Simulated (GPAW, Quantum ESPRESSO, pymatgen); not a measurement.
# V: is the PBE cell converged?, part 2 of 2

The experiment: a structure determination of V (Journal of the Electrochemical Society 107 69 1960; from the Crystallography Open Database) gives coordinates of symmetry Im-3m and, in the standard setting, a = 3.0241 Å, at 298.15 K. Of 7 other database entries left by a screen for date, conditions and known doubts (one for each paper, copies merged, outliers from papers on other subjects dropped), 7 agree within 0.3 % on the edges; their volumes differ by -0.7 to +0.4 %. The database also has entries of this formula in Fm-3m, which weren't examined. The runs start from another database entry of the same phase, not among these (a = 3.0259 Å). The calculations give a static lattice, without the thermal and zero-point expansion that the measured cell holds, so a cell somewhat smaller than measured can be the better one. Before PBE is judged against this, how far do numerical settings and the program move its result?

Plane-wave DFT relaxations.

So far, final volume (Å³): step 2 (PBE, the base run (Quantum ESPRESSO, GBRV 1.5 ultrasoft)) 13.4; step 3 (k-mesh 8×8×8) 13.4; step 4 (cutoff 734.707 eV, other density grid) 13.4; step 5 (k-mesh 11×11×11) 13.5.

**6. PBE, k-mesh 20×20×20**

Level of this step: DFT, PBE, plane waves, GBRV 1.5 ultrasoft potentials, scalar-relativistic, no spin, cell and ions relaxed at zero pressure, no thermal or zero-point expansion (Quantum ESPRESSO).

This run takes the base input with another k-mesh, to see whether the cell has converged in Brillouin-zone sampling.

The input, pw.in:

```
&control
  calculation = 'vc-relax'
  pseudo_dir = './'
  outdir = './tmp'
  disk_io = 'none'
  tstress = .true.
  tprnfor = .true.
  forc_conv_thr = 3.89e-04
  etot_conv_thr = 1.0e-4
  nstep = 60
/
&system
  ibrav = 0
  nat = 1
  ntyp = 1
  ecutwfc = 40
  ecutrho = 240
  occupations = 'smearing'
  smearing = 'fd'
  degauss = 0.00367
/
&electrons
  conv_thr = 5.0e-09
  mixing_beta = 0.4
  electron_maxstep = 120
/
&ions
/
&cell
  press_conv_thr = 0.15
/
ATOMIC_SPECIES
  V 50.941 v_pbe_v1.4.uspp.F.UPF
CELL_PARAMETERS angstrom
  -1.51294500 1.51294500 1.51294500
  1.51294500 -1.51294500 1.51294500
  1.51294500 1.51294500 -1.51294500
ATOMIC_POSITIONS crystal
  V 0.00000000 0.00000000 0.00000000
K_POINTS automatic
  20 20 20 0 0 0
```

The run is started by

```console
$ OMP_NUM_THREADS=1 mpirun -n 4 pw.x -nk 4 -in pw.in > pw.x.log
```

Output:

```text
[banner, memory and clock lines left out]
Program PWSCF v.7.5 starts

          URL

     Message from routine setup:
     using ibrav=0 with symmetry is DISCOURAGED, use correct ibrav instead

     G-vector sticks info

     bravais-lattice index     =            0
     lattice parameter (alat)  =       4.9520  a.u.
     unit-cell volume          =      93.4816 (a.u.)^3
     number of atoms/cell      =            1
[...]
Computing stress (Cartesian axis) and pressure

     negative rho (up, down):  1.565E-03 0.000E+00
          total   stress  (Ry/bohr**3)                   (kbar)     P=        0.02
[...]
-0.00000000   0.00000014  -0.00000000           -0.00        0.02       -0.00
  -0.00000000  -0.00000000   0.00000014           -0.00       -0.00        0.02

     Message from routine punch:
     Nothing written, as per user request (disk_io='none')

     [... timings left out ...]
[key lines of the parts left out:]
!    total energy              =    -145.07522365 Ry
the Fermi energy is    16.6226 ev
convergence has been achieved in   9 iterations
```

It took 20 s on 4 MPI ranks of Intel Xeon at 2.50GHz (Skylake/Cascade Lake), shared host; peak memory 0.25 GiB; 79 s of CPU time.

Conventional cell: a = 2.9963 Å (-0.92 %); volume 13.450 Å³ an atom.

PBE, k-mesh 20×20×20: volume error -2.7 %, against -2.8 % for PBE; the edges move by 0.04 % at most.

**7. PBE (GPAW)**

PBE is run once more in GPAW, as an independent check.

An ASE script drives it: GPAW 26.7.0, plane waves to 700 eV, k-mesh 15×15×15, Fermi–Dirac 0.05 eV, symmetry fixed, BFGS on atoms and cell to 0.01 eV/Å.

The run is started by

```console
$ OMP_NUM_THREADS=1 mpirun -n 4 gpaw python run.py > run.log
```

Output:

```text
Step     Time          Energy          fmax
BFGS:    0 --:--:--       -8.516577        0.348392
BFGS:    1 --:--:--       -8.520120        0.126111
BFGS:    2 --:--:--       -8.520638        0.003051
converged: True
cell: [  2.60014   2.60014   2.60014 109.47122 109.47122 109.47122]
pressure (GPa): 0.036
```

Conventional cell: a = 3.0024 Å (-0.72 %); volume 13.532 Å³ an atom.

PBE (GPAW): volume error -2.1 %, against -2.8 % for PBE; the edges move by 0.24 % at most; the session doesn't test why, and the cutoff of that run wasn't checked.

**8. PBE (QE, PseudoDojo)**

Quantum ESPRESSO runs PBE again with another set of potentials, PseudoDojo 0.4.1 norm-conserving, and a cutoff of 1143 eV that wasn't tested.

Edit pw.in of step 6 so:

```diff
@@ -15,4 +15,4 @@
   ntyp = 1
-  ecutwfc = 40
-  ecutrho = 240
+  ecutwfc = 84
+  ecutrho = 336
   occupations = 'smearing'
@@ -32,3 +32,3 @@
 ATOMIC_SPECIES
-  V 50.941 v_pbe_v1.4.uspp.F.UPF
+  V 50.941 V.upf
 CELL_PARAMETERS angstrom
@@ -40,2 +40,2 @@
 K_POINTS automatic
-  20 20 20 0 0 0
+  15 15 15 0 0 0
```

The run is started by

```console
$ OMP_NUM_THREADS=1 mpirun -n 4 pw.x -nk 4 -in pw.in > pw.x.log
```

Output:

```text
[banner, memory and clock lines left out]
Program PWSCF v.7.5 starts

          URL

     Message from routine setup:
     using ibrav=0 with symmetry is DISCOURAGED, use correct ibrav instead

     G-vector sticks info

     bravais-lattice index     =            0
     lattice parameter (alat)  =       4.9520  a.u.
     unit-cell volume          =      93.4816 (a.u.)^3
     number of atoms/cell      =            1
[...]
Total force =     0.000000     Total SCF correction =     0.000000

     Computing stress (Cartesian axis) and pressure

          total   stress  (Ry/bohr**3)                   (kbar)     P=       -0.11
[...]
0.00000000  -0.00000077  -0.00000000            0.00       -0.11       -0.00
  -0.00000000   0.00000000  -0.00000077           -0.00        0.00       -0.11

     Message from routine punch:
     Nothing written, as per user request (disk_io='none')

     [... timings left out ...]
[key lines of the parts left out:]
!    total energy              =    -147.61755907 Ry
the Fermi energy is    16.6951 ev
convergence has been achieved in  10 iterations
```

The job ended after 43 s (4 MPI ranks; peak memory 0.24 GiB).

Conventional cell: a = 2.9968 Å (-0.90 %); volume 13.457 Å³ an atom.

PBE (QE, PseudoDojo): volume error -2.7 %, against -2.8 % for PBE; the edges move by 0.06 % at most.

**9. PBE, at most 2 steps**

The next run changes the settings shown in the input.

Edit pw.in of step 8 so:

```diff
@@ -9,3 +9,3 @@
   etot_conv_thr = 1.0e-4
-  nstep = 60
+  nstep = 2
 /
@@ -15,4 +15,4 @@
   ntyp = 1
-  ecutwfc = 84
-  ecutrho = 336
+  ecutwfc = 40
+  ecutrho = 240
   occupations = 'smearing'
@@ -32,3 +32,3 @@
 ATOMIC_SPECIES
-  V 50.941 V.upf
+  V 50.941 v_pbe_v1.4.uspp.F.UPF
 CELL_PARAMETERS angstrom
```

Output:

```text
[banner, memory and clock lines left out]
Program PWSCF v.7.5 starts

          URL

     Message from routine setup:
     using ibrav=0 with symmetry is DISCOURAGED, use correct ibrav instead

     G-vector sticks info

     bravais-lattice index     =            0
     lattice parameter (alat)  =       4.9520  a.u.
     unit-cell volume          =      93.4816 (a.u.)^3
     number of atoms/cell      =            1
     number of atomic types    =            1
     number of electrons       =        13.00
     number of Kohn-Sham states=           11
     kinetic-energy cutoff     =      40.0000  Ry
     charge density cutoff     =     240.0000  Ry
     scf convergence threshold =      5.0E-09
     mixing beta               =       0.4000
     number of iterations used =            8  plain     mixing
     energy convergence thresh.=      1.0E-04
     force convergence thresh. =      3.9E-04
     press convergence thresh. =      1.5E-01
     Exchange-correlation=  SLA  PW   PBX  PBC
                           (   1   4   3   4   0   0   0)
     nstep                     =            2

     celldm(1)=   4.952023  celldm(2)=   0.000000  celldm(3)=   0.000000
     celldm(4)=   0.000000  celldm(5)=   0.000000  celldm(6)=   0.000000

     crystal axes: (cart. coord. in units of alat)
               a(1) = (  -0.577350   0.577350   0.577350 )
               a(2) = (   0.577350  -0.577350   0.577350 )
               a(3) = (   0.577350   0.577350  -0.577350 )

     reciprocal axes: (cart. coord. in units 2 pi/alat)
               b(1) = ( -0.000000  0.866025  0.866025 )
               b(2) = (  0.866025 -0.000000  0.866025 )
               b(3) = (  0.866025  0.866025  0.000000 )

     PseudoPot. # 1 for V  read from file:
     ./v_pbe_v1.4.uspp.F.UPF
     Pseudo is Ultrasoft + core correction, Zval = 13.0
     Generated by new atomic code, or converted to UPF format
     Using radial grid of  853 points,  6 beta functions with:
                l(1) =   0
                l(2) =   0
                l(3) =   1
                l(4) =   1
                l(5) =   2
                l(6) =   2
     Q(r) pseudized with  8 coefficients,  rinner =    1.100   1.100   1.100
                                                       1.100   1.100

     atomic species   valence    mass     pseudopotential
     V                13.00    50.94100     V ( 1.00)

     48 Sym. Ops., with inversion, found

   Cartesian axes

     site n.     atom                  positions (alat units)
         1        V      tau(   1) = (   0.0000000   0.0000000   0.0000000  )

     number of k points=   120  Fermi-Dirac smearing, width (Ry)=  0.0037
     [... k-point list left out ...]

     Dense  grid:     5895 G-vectors     FFT dimensions: (  25,  25,  25)

[...]
per-process dynamical memory:    18.5 Mb

     Self-consistent Calculation

[...]
Threshold (ethr) on eigenvalues was too large:
     Diagonalizing with lowered threshold

[...]
total energy              =    -145.07530737 Ry
[...]
iteration #  3     ecut=    40.00 Ry     beta= 0.40
     Davidson diagonalization with overlap
     ethr =  9.44E-10,  avg # of iterations =  1.0

[...]
total energy              =    -145.07530741 Ry
     estimated scf accuracy    <       0.00000004 Ry

     iteration #  4     ecut=    40.00 Ry     beta= 0.40
     Davidson diagonalization with overlap
     ethr =  3.03E-10,  avg # of iterations =  1.0

[...]
End of self-consistent calculation
     [... eigenvalues left out ...]
     the Fermi energy is    16.5830 ev

!    total energy              =    -145.07530742 Ry
     estimated scf accuracy    <          3.1E-10 Ry
     smearing contrib. (-TS)   =      -0.00093402 Ry
     internal energy E=F+TS    =    -145.07437340 Ry

     The total energy is F=E-TS. E is the sum of the following terms:
     one-electron contribution =     -46.16108546 Ry
     hartree contribution      =      29.25355630 Ry
     xc contribution           =     -19.64218608 Ry
     ewald contribution        =    -108.52465815 Ry

     convergence has been achieved in   4 iterations

[...]
Forces acting on atoms (cartesian axes, Ry/au):

     atom    1 type  1   force =     0.00000000    0.00000000    0.00000000

     Total force =     0.000000     Total SCF correction =     0.000000

     Computing stress (Cartesian axis) and pressure

     negative rho (up, down):  1.565E-03 0.000E+00
          total   stress  (Ry/bohr**3)                   (kbar)     P=       -6.83
  -0.00004643  -0.00000000  -0.00000000           -6.83       -0.00       -0.00
  -0.00000000  -0.00004643  -0.00000000           -0.00       -6.83       -0.00
  -0.00000000  -0.00000000  -0.00004643           -0.00       -0.00       -6.83

     Energy error            =      5.1E-04 Ry
     Gradient error          =      0.0E+00 Ry/Bohr
     Cell gradient error     =      6.8E+00 kbar

     number of scf cycles    =   2
     number of bfgs steps    =   1

     enthalpy           old  =    -145.0747964602 Ry
     enthalpy           new  =    -145.0753074194 Ry

     CASE: enthalpy          _new < enthalpy          _old

     new trust radius        =       0.0025174166 bohr

     The maximum number of steps has been reached.

     End of BFGS Geometry Optimization
     new unit-cell volume =     90.64720 a.u.^3 (    13.43253 Ang^3 )
     density =      6.29736 g/cm^3

CELL_PARAMETERS (angstrom)
  -1.497496892   1.497496892   1.497496892
   1.497496892  -1.497496892   1.497496892
   1.497496892   1.497496892  -1.497496892

ATOMIC_POSITIONS (crystal)
V                0.0000000000        0.0000000000        0.0000000000

     Message from routine punch:
     Nothing written, as per user request (disk_io='none')
     NEW-OLD atomic charge density approx. for the potential
     New effective cutoffs (rho, wfc):  244.03   40.81

     Check: negative core charge=   -0.000009

     negative rho (up, down):  1.560E-03 0.000E+00
     Message from routine punch:
     Nothing written, as per user request (disk_io='none')

     [... timings left out ...]
```

Wall time 6.5 s (4 MPI ranks); peak memory 0.24 GiB.

No converged result was reached; the numbers in the log don't describe the system.

The fault put into the input: too few relaxation steps (max_steps = 2).

The walk stopped before its thresholds were met. The cure is a larger step limit or a restart from the last geometry.

**10. Side by side**

```csv
run,Δa (%),ΔV (%),wall time
PBE,-0.96,-2.8,12 s
"PBE, k-mesh 8×8×8",-1.14,-3.4,5.7 s
"PBE, cutoff 735 eV",-0.96,-2.9,25 s
"PBE, k-mesh 11×11×11",-0.89,-2.6,7.5 s
"PBE, k-mesh 20×20×20",-0.92,-2.7,20 s
PBE (GPAW),-0.72,-2.1,–
"PBE (QE, PseudoDojo)",-0.90,-2.7,43 s
```

Quantum ESPRESSO times are on 4 MPI ranks of Intel Xeon at 2.50GHz (Skylake/Cascade Lake), shared host.

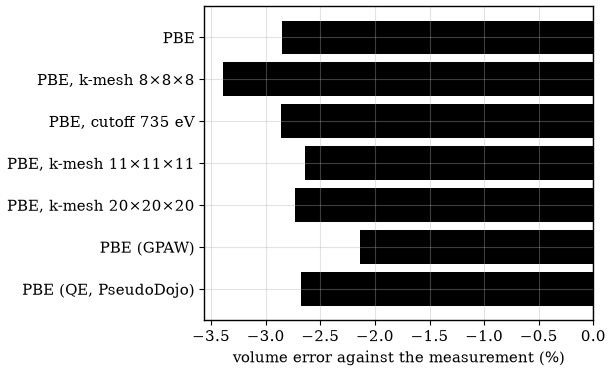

Volume error of each run; bars to the left are cells smaller than measured.

**11. What came out**

| Quantity | Value |
| --- | --- |
| measured volume | 13.828 Å³ an atom |
| PBE, base settings | 13.434 Å³ an atom (-2.8 %) |
| range over the runs of the table | -3.4 to -2.1 % |

In words: Among the runs of the table, settings and programs move the PBE volume by 0.7 points at most (PBE (GPAW)) and single edges by 0.24 %, against a volume error of -2.8 % in the base run. A denser mesh and a higher cutoff move no edge by more than 0.04 %. Across programs and their potentials the volume differs by +0.7 points (PBE (GPAW)) and +0.2 points (PBE (QE, PseudoDojo)); their own cutoffs and meshes weren't tested, so this compares set-ups and not programs. Thermal and zero-point motion add to the measured volume, from a few tenths of a percent in stiff or open networks to a few percent in soft salts, soft metals and crystals of the lightest elements. A static lattice lacks it, so the fair target lies below the measured volume, by an amount that wasn't calculated. The other entries differ from the reference by up to 0.7 % in volume. The series held 11 more runs that this account leaves out, of which 1 used unsound settings on purpose. Their results may lie outside the ranges given here.

[Logs are printed without paths, hosts, clocks, repeated set-up lines and the standing remarks that a program may print on its own settings, such as how far it seeks lower states.]

[Hosts, paths, dates, database ids (printed as entryN), source tags and the programs' standing remarks are cut or masked in the printed files.]

[Quantum ESPRESSO's closing line is left out.]
